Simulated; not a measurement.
# Band structure of ZnSe under strain

Stilleite (ZnSe) in the cubic space group F4̄3m, a = 5.668 Å. Computed with LDA (a plane-wave cutoff of 420 eV and 6 × 6 × 6 k-points). Changes of the cell edges count from the unstrained cell. Each panel has its zero at its own valence-band top.

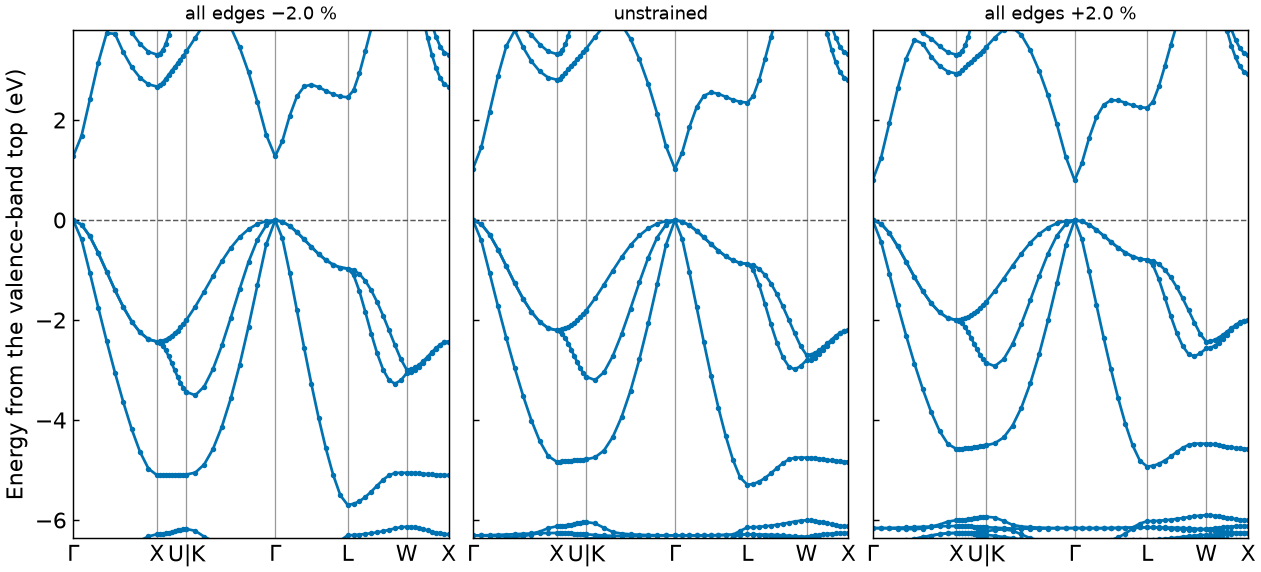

| cell | gap on the path (eV) | smallest vertical gap (eV) | valence top | conduction bottom |
| --- | --- | --- | --- | --- |
| all edges −2.0 % | 1.28 | 1.28 | Γ | Γ |
| unstrained | 1.03 | 1.03 | Γ | Γ |
| all edges +2.0 % | 0.80 | 0.80 | Γ | Γ |

The gap on this path is largest at all edges −2.0 %, 1.28 eV, and smallest at all edges +2.0 %, 0.80 eV. Gaps from LDA tend to fall short of measured ones, often by a third or more. Spin–orbit coupling isn't included.

Measured cost of the runs behind these results (SCF and bands, LDA, ZnSe, 2 atoms, k-mesh 6×6×6, cutoff 420 eV): 3 runs, 1.5 to 1.6 s each, on 14 threads of Arm Neoverse V2, shared host.
